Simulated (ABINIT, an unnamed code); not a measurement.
# BaTiO3 (P4mm): bands and cutoff in G0W0 with ABINIT

What does each rung of G0W0 on BaTiO3 (P4mm) cost, and what does it buy?

Program: ABINIT 10.8.3. Level of theory: PBE and many-body steps on it, plane waves. Results are calculated unless marked as measured.

## (1) Set-up

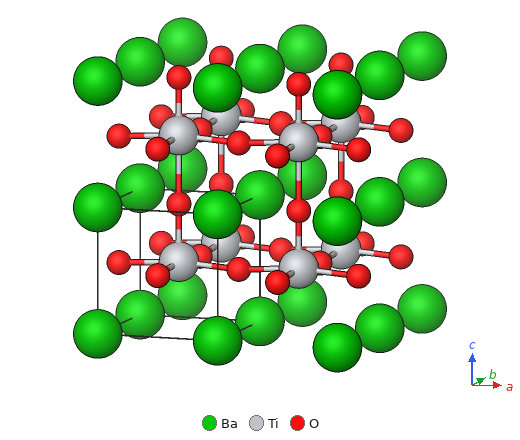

Start, viewed slightly off an axis; barium green, titanium light grey, oxygen red. 2×2×2 cells are drawn. Some periodic images of atoms are drawn too.

The cell and positions come from the Crystallography Open Database and are kept as given unless a step says otherwise. Spin-orbit coupling is left out unless a step names it.

## (2) Empty states on the mesh, 4×4×4 mesh, 322 bands

This step: ABINIT 10.8.3; DFT, PBE, plane waves, norm-conserving pseudopotentials.

The sums over transitions need many empty states on a uniform mesh; this step solves for them.

File run.abi:

```
acell 3*1.0 Angstrom
rprim 
  3.990480000000 0.000000000000 0.000000000000
  0.000000000000 3.990480000000 0.000000000000
  0.000000000000 0.000000000000 4.023030000000
ntypat 3
znucl 56 22 8
natom 5
typat 1 2 3 3 3
xred 
  0.000000000000 0.000000000000 0.000000000000
  0.500000000000 0.500000000000 0.522000000000
  0.500000000000 0.500000000000 0.979000000000
  0.500000000000 0.000000000000 0.488000000000
  0.000000000000 0.500000000000 0.488000000000
pp_dirpath "pseudos"
pseudos "Ba.upf, Ti.upf, O.upf"
ecut 38
ngkpt 4 4 4
nshiftk 1
shiftk 0 0 0
kptopt 1
chksymbreak 0
irdden 1
istwfk *1
nband 322
prtvol 0
optdriver 6
gwr_task "HDIAGO"
paral_kgb 0
occopt 1
indata_prefix "in"
outdata_prefix "out"
tmpdata_prefix "tmp"
```

The run is started by

```sh
OMP_NUM_THREADS=1 mpirun -n 4 abinit run.abi > log
```

Log:

```text
.Version 10.8.3 of ABINIT. v10.8.2 released Aug 2026.

 Symmetries : space group P4 m m (# 99); Bravais tP (primitive tetrag.)
[... echo of the input left out ...]
== DATASET  1 ==================================================================
-   mpi_nproc: 4, omp_nthreads: 1 (-1 if OMP is not activated)

--- !DatasetInfo
iteration_state: {dtset: 1, }
dimensions: {natom: 5, nkpt: 18, mband: 322, nsppol: 1, nspinor: 1, nspden: 1, mpw: 4868, }
cutoff_energies: {ecut:  38.0, pawecutdg:  -1.0, }
[...]
Indirect band gap semiconductor
 Fundamental gap:     1.851 (eV)
   VBM:     6.718 (eV) at k: [ 5.0000E-01,  5.0000E-01,  5.0000E-01]
   CBM:     8.569 (eV) at k: [ 0.0000E+00,  0.0000E+00,  0.0000E+00]
 Direct gap:         2.222 (eV) at k: [ 0.0000E+00,  0.0000E+00,  0.0000E+00]

== END DATASET(S) ==============================================================
================================================================================

 -outvars: echo values of variables after computation  --------
           etotal      0.0000000000E+00
            nband         322
             nkpt          18
          spgroup          99
 [... the other variables as echoed above ...]

 Calculation completed.
```

It took 7.1 min on 4 MPI ranks of Arm Neoverse V1, shared host; peak memory 5.3 GiB.

Numbers from this step:

```yaml
gap: 1.851 eV
k_of_the_valence_top: 0.5, 0.5, 0.5
k_of_the_conduction_bottom: 0, 0, 0
least_direct_gap: 2.222 eV
k_points_computed: 18
lowest_point_of_the_top_converged_band_above_the_valence_top: 145.1917 eV
```

On this mesh the gap is 1.851 eV.

The density comes from a self-consistent run that is not shown.

## (3) Screening, 4×4×4 mesh, 56 bands, screening to 76.2 eV

The RPA dielectric matrix is built and inverted for each q.

This step: RPA screening on PBE, plane waves, norm-conserving pseudopotentials.

run.abi, as its differences from that of step 2:

```diff
@@ -23,10 +23,11 @@
 chksymbreak 0
-irdden 1
 istwfk *1
-nband 322
-prtvol 0
-optdriver 6
-gwr_task "HDIAGO"
-paral_kgb 0
 occopt 1
+irdwfk 1
+optdriver 3
+nband 56
+ecuteps 2.8
+inclvkb 2
+awtr 1
+symchi 1
 indata_prefix "in"
```

Log:

```text
.Version 10.8.3 of ABINIT. v10.8.2 released Aug 2026.

 Symmetries : space group P4 m m (# 99); Bravais tP (primitive tetrag.)
[... echo of the input left out ...]
== DATASET  1 ==================================================================
-   mpi_nproc: 4, omp_nthreads: 1 (-1 if OMP is not activated)

--- !DatasetInfo
iteration_state: {dtset: 1, }
dimensions: {natom: 5, nkpt: 18, mband: 56, nsppol: 1, nspinor: 1, nspden: 1, mpw: 4868, }
cutoff_energies: {ecut:  38.0, pawecutdg:  -1.0, }
electrons: {nelect:   4.00000000E+01, charge:   0.00000000E+00, occopt:   1.00000000E+00, tsmear:   1.00000000E-02, }

 SCREENING: Calculation of the susceptibility and dielectric matrices

 Based on a program developped by R.W. Godby, V. Olevano, G. Onida, and L. Reining.
 Incorporated in ABINIT by V. Olevano, G.-M. Rignanese, and M. Torrent.
.Using double precision arithmetic ; gwpc =  8

[... cell and pseudopotentials left out ...]
--------------------------------------------------------------------------------

 ==== K-mesh for the wavefunctions ====
 Number of points in the irreducible wedge :    18
[... list of points left out ...]
 Together with  8 symmetry operations and time-reversal symmetry
 yields    64 points in the full Brillouin Zone.

 ==== Q-mesh for the screening function ====
 Number of points in the irreducible wedge :    18
[... list of points left out ...]
 Together with  8 symmetry operations and time-reversal symmetry
 yields    64 points in the full Brillouin Zone.

 setmesh: FFT mesh size selected  =    27x   27x   27
          total number of points  =        19683

 vcoul_init : cutoff-mode = AUXILIARY_FUNCTION
 q-points for optical limit:   1
     1)      0.000010    0.000020    0.000030

- screening: taking advantage of time-reversal symmetry
- Maximum band index for partially occupied states nbvw = 20
- Remaining bands to be divided among processors   nbcw = 36
- Number of bands treated by each node ~9

 Number of electrons calculated from density =   40.0000; Expected =   40.0000
 average of density, n =  0.092525
 r_s =    1.3716
 omega_plasma =   29.3417 [eV]

 calculating chi0 at frequencies [eV] :
  1    0.000000E+00    0.000000E+00
  2    0.000000E+00    2.934172E+01

--------------------------------------------------------------------------------
  q-point number  1        q = ( 0.000000, 0.000000, 0.000000) [r.l.u.]
--------------------------------------------------------------------------------
[... chi0 elements left out ...]
 For q-point:  0.000010 0.000020 0.000030
  dielectric constant =   5.8587
  dielectric constant without local fields =   6.3757

  Average fulfillment of the sum rule on Im[epsilon] for q-point    1 :     39.05  [%]
[... wings left out ...]
  q-point number  2        q = ( 0.250000, 0.000000, 0.000000) [r.l.u.]
--------------------------------------------------------------------------------
[... chi0 elements left out ...]
  Average fulfillment of the sum rule on Im[epsilon] for q-point    2 :     58.65  [%]

 [... 16 further q-points ...]
```

The job ended after 51 s (4 MPI ranks; peak memory 1.1 GiB).

This step gave:

| Property | Result |
| --- | --- |
| ε∞ with local fields, on this mesh, along the program's q direction | 5.859 |
| the same without local fields | 6.376 |
| plasma frequency | 29.34 eV |
| plane waves in the screening matrix | 93 |

Local fields lower ε∞ by 8 %. On a Γ-centred mesh this coarse the value itself is usually too large, while a short band sum pulls it down.

## (4) 56 bands, 76.2 eV

The self-energy is evaluated for the states that the input lists, and the levels follow from it, in one-shot runs by the linearised quasiparticle equation.

This step: G0W0 on PBE, plane waves, norm-conserving pseudopotentials.

run.abi, as its differences from that of step 3:

```diff
@@ -26,8 +26,17 @@
 irdwfk 1
-optdriver 3
+optdriver 4
 nband 56
+gwcalctyp 0
+ecutsigx 38
+symsigma 1
+nkptgw 2
+kptgw 
+  0.5000000000 0.5000000000 0.5000000000
+  0.0000000000 0.0000000000 0.0000000000
+bdgw 
+  18 23
+  19 23
 ecuteps 2.8
-inclvkb 2
-awtr 1
-symchi 1
+irdscr 1
+ppmodel 1
 indata_prefix "in"
```

Log:

```text
.Version 10.8.3 of ABINIT. v10.8.2 released Aug 2026.

 Symmetries : space group P4 m m (# 99); Bravais tP (primitive tetrag.)
[... echo of the input left out ...]
== DATASET  1 ==================================================================
-   mpi_nproc: 4, omp_nthreads: 1 (-1 if OMP is not activated)

--- !DatasetInfo
iteration_state: {dtset: 1, }
dimensions: {natom: 5, nkpt: 18, mband: 56, nsppol: 1, nspinor: 1, nspden: 1, mpw: 4868, }
cutoff_energies: {ecut:  38.0, pawecutdg:  -1.0, }
electrons: {nelect:   4.00000000E+01, charge:   0.00000000E+00, occopt:   1.00000000E+00, tsmear:   1.00000000E-02, }

 SIGMA: Calculation of the GW corrections

 Based on a program developped by R.W. Godby, V. Olevano, G. Onida, and L. Reining.
 Incorporated in ABINIT by V. Olevano, G.-M. Rignanese, and M. Torrent.
.Using double precision arithmetic ; gwpc =  8

[... cell and pseudopotentials left out ...]
--------------------------------------------------------------------------------

 ==== K-mesh for the wavefunctions ====
 Number of points in the irreducible wedge :    18
[... list of points left out ...]
 Together with  8 symmetry operations and time-reversal symmetry
 yields    64 points in the full Brillouin Zone.

 ==== Q-mesh for screening function ====
 Number of points in the irreducible wedge :    18
[... list of points left out ...]
 Together with  8 symmetry operations and time-reversal symmetry
 yields    64 points in the full Brillouin Zone.

 vcoul_init : cutoff-mode = AUXILIARY_FUNCTION
 q-points for optical limit:   1
     1)      0.000010    0.000020    0.000030
 setmesh: FFT mesh size selected  =    45x   45x   45
          total number of points  =        91125

 Number of electrons calculated from density =   40.0000; Expected =   40.0000
 average of density, n =  0.092525
 r_s =    1.3716
 omega_plasma =   29.3417 [eV]

 === KS Band Gaps ===
  >>>> For spin  1
   Minimum direct gap =   2.2217 [eV], located at k-point      :   0.0000  0.0000  0.0000
   Fundamental gap    =   1.8512 [eV], Top of valence bands at :   0.5000  0.5000  0.5000
                                       Bottom of conduction at :   0.0000  0.0000  0.0000
 SIGMA fundamental parameters:
 PLASMON POLE MODEL  1
 number of plane-waves for SigmaX                 4865
 number of plane-waves for SigmaC and W             93
 number of plane-waves for wavefunctions          4865
 number of bands                                    56
 number of independent spin polarizations            1
 number of spinorial components                      1
 number of k-points in IBZ                          18
 number of q-points in IBZ                          18
 number of symmetry operations                       8
 number of k-points in BZ                           64
 number of q-points in BZ                           64
 number of frequencies for dSigma/dE                 9
 frequency step for dSigma/dE [eV]                0.25
 number of omega for Sigma on real axis              0
 max omega for Sigma on real axis  [eV]           0.00
 zcut for avoiding poles [eV]                     0.10

 EPSILON^-1 parameters (SCR file):
 dimension of the eps^-1 matrix on file             93
 dimension of the eps^-1 matrix used                93
 number of plane-waves for wavefunctions          4865
 number of bands                                    56
 number of q-points in IBZ                          18
 number of frequencies                               2
 number of real frequencies                          1
 number of imag frequencies                          1

 matrix elements of self-energy operator (all in [eV])

 Perturbative Calculation

--- !SelfEnergy_ee
iteration_state: {dtset: 1, }
kpoint     : [   0.500,    0.500,    0.500, ]
spin       : 1
KS_gap     :    4.248
QP_gap     :    6.131
Delta_QP_KS:    1.883
data: !SigmaeeData |
     Band     E0 <VxcDFT>   SigX SigC(E0)      Z dSigC/dE  Sig(E)    E-E0       E
       18   6.542 -19.963 -24.993   5.359   0.766  -0.305 -19.712   0.252   6.793
       19   6.542 -19.963 -24.993   5.359   0.766  -0.305 -19.712   0.252   6.793
       20   6.718 -20.008 -25.051   5.408   0.765  -0.308 -19.729   0.279   6.997
       21  10.965 -21.853 -13.090  -5.811   0.732  -0.366 -19.691   2.162  13.128
       22  10.977 -21.854 -13.211  -5.652   0.742  -0.349 -19.636   2.218  13.195
       23  10.977 -21.854 -13.211  -5.652   0.742  -0.349 -19.636   2.218  13.195

--- !SelfEnergy_ee
iteration_state: {dtset: 1, }
kpoint     : [   0.000,    0.000,    0.000, ]
spin       : 1
KS_gap     :    2.222
QP_gap     :    3.813
Delta_QP_KS:    1.591
data: !SigmaeeData |
     Band     E0 <VxcDFT>   SigX SigC(E0)      Z dSigC/dE  Sig(E)    E-E0       E
       19   6.347 -20.006 -24.534   4.914   0.771  -0.297 -19.709   0.297   6.644
       20   6.347 -20.006 -24.534   4.914   0.771  -0.297 -19.709   0.297   6.644
       21   8.569 -18.775 -11.365  -4.991   0.780  -0.281 -16.887   1.888  10.457
       22   8.936 -19.060 -12.059  -4.552   0.779  -0.283 -17.151   1.909  10.846
       23   8.936 -19.060 -12.059  -4.552   0.779  -0.283 -17.151   1.909  10.846

== END DATASET(S) ==============================================================
================================================================================

 -outvars: echo values of variables after computation  --------
           etotal      0.0000000000E+00
            nband          56
             nkpt          18
          spgroup          99
 [... the other variables as echoed above ...]

 Calculation completed.
```

The job ended after 7 s (4 MPI ranks; peak memory 0.88 GiB).

Numbers from this step:

| Item | Value |
| --- | --- |
| G0W0 gap on the points computed | 3.460 eV |
| starting gap on the mesh | 1.851 eV |
| k of the valence top | 0.5, 0.5, 0.5 |
| k of the conduction bottom | 0, 0, 0 |
| Z at the valence top | 0.765 |
| Z at the conduction bottom | 0.78 |
| least direct G0W0 gap on the computed points | 3.813 eV |

The gap on the mesh goes from 1.85 eV to 3.46 eV, a correction of +1.61 eV.

## (5) Screening, 4×4×4 mesh, 140 bands, screening to 141.5 eV

This step: RPA screening on PBE, plane waves, norm-conserving pseudopotentials.

run.abi, as its differences from that of step 4:

```diff
@@ -26,17 +26,8 @@
 irdwfk 1
-optdriver 4
-nband 56
-gwcalctyp 0
-ecutsigx 38
-symsigma 1
-nkptgw 2
-kptgw 
-  0.5000000000 0.5000000000 0.5000000000
-  0.0000000000 0.0000000000 0.0000000000
-bdgw 
-  18 23
-  19 23
-ecuteps 2.8
-irdscr 1
-ppmodel 1
+optdriver 3
+nband 140
+ecuteps 5.2
+inclvkb 2
+awtr 1
+symchi 1
 indata_prefix "in"
```

Log:

```text
.Version 10.8.3 of ABINIT. v10.8.2 released Aug 2026.

 Symmetries : space group P4 m m (# 99); Bravais tP (primitive tetrag.)
[... echo of the input left out ...]
== DATASET  1 ==================================================================
-   mpi_nproc: 4, omp_nthreads: 1 (-1 if OMP is not activated)

--- !DatasetInfo
iteration_state: {dtset: 1, }
dimensions: {natom: 5, nkpt: 18, mband: 140, nsppol: 1, nspinor: 1, nspden: 1, mpw: 4868, }
cutoff_energies: {ecut:  38.0, pawecutdg:  -1.0, }
electrons: {nelect:   4.00000000E+01, charge:   0.00000000E+00, occopt:   1.00000000E+00, tsmear:   1.00000000E-02, }

 SCREENING: Calculation of the susceptibility and dielectric matrices

 Based on a program developped by R.W. Godby, V. Olevano, G. Onida, and L. Reining.
 Incorporated in ABINIT by V. Olevano, G.-M. Rignanese, and M. Torrent.
.Using double precision arithmetic ; gwpc =  8

[... cell and pseudopotentials left out ...]
--------------------------------------------------------------------------------

 ==== K-mesh for the wavefunctions ====
 Number of points in the irreducible wedge :    18
[... list of points left out ...]
 Together with  8 symmetry operations and time-reversal symmetry
 yields    64 points in the full Brillouin Zone.

 ==== Q-mesh for the screening function ====
 Number of points in the irreducible wedge :    18
[... list of points left out ...]
 Together with  8 symmetry operations and time-reversal symmetry
 yields    64 points in the full Brillouin Zone.

 setmesh: FFT mesh size selected  =    30x   30x   30
          total number of points  =        27000

 vcoul_init : cutoff-mode = AUXILIARY_FUNCTION
 q-points for optical limit:   1
     1)      0.000010    0.000020    0.000030

- screening: taking advantage of time-reversal symmetry
- Maximum band index for partially occupied states nbvw = 20
- Remaining bands to be divided among processors   nbcw = 120
- Number of bands treated by each node ~30

 Number of electrons calculated from density =   40.0000; Expected =   40.0000
 average of density, n =  0.092525
 r_s =    1.3716
 omega_plasma =   29.3417 [eV]

 calculating chi0 at frequencies [eV] :
  1    0.000000E+00    0.000000E+00
  2    0.000000E+00    2.934172E+01

--------------------------------------------------------------------------------
  q-point number  1        q = ( 0.000000, 0.000000, 0.000000) [r.l.u.]
--------------------------------------------------------------------------------
[... chi0 elements left out ...]
 For q-point:  0.000010 0.000020 0.000030
  dielectric constant =   5.8014
  dielectric constant without local fields =   6.4321

  Average fulfillment of the sum rule on Im[epsilon] for q-point    1 :     68.46  [%]
[... wings left out ...]
  q-point number  2        q = ( 0.250000, 0.000000, 0.000000) [r.l.u.]
--------------------------------------------------------------------------------
[... chi0 elements left out ...]
  Average fulfillment of the sum rule on Im[epsilon] for q-point    2 :     79.20  [%]

 [... 16 further q-points ...]
```

Run time: 4.2 min. Hardware: 4 MPI ranks; peak memory 2.1 GiB; 17 min of CPU time.

Numbers from this step:

```yaml
eps_infinity_with_local_fields_on_this_mesh_along_the_program_s_q_direction: 5.801
the_same_without_local_fields: 6.432
plasma_frequency: 29.34 eV
plane_waves_in_the_screening_matrix: 251
```

(Part 1 of 2 ends here.)

[Paths, hosts, dates, memory and timing lines, banners, echoed tables and standing remarks are left out of the program output.]

[Logs are printed without paths, hosts, clocks, repeated set-up lines and the standing remarks that a program may print on its own settings, such as how far it seeks lower states.]

[Runs of the session that timed out or met a known fault of the program may be left out.]

[Hosts, paths, dates, database ids (printed as entryN), source tags and the programs' standing remarks are cut or masked in the printed files.]

[G0W0 gaps are taken among the corrected bands and points alone; a level outside them can change the order at an edge.]

[Where the unnamed code stands beside ABINIT at settings called matched, ABINIT's density can come from a denser mesh and the files from another edition; pairs whose starting gaps differed by over 0.03 eV were left out, so agreement reads better than it is.]
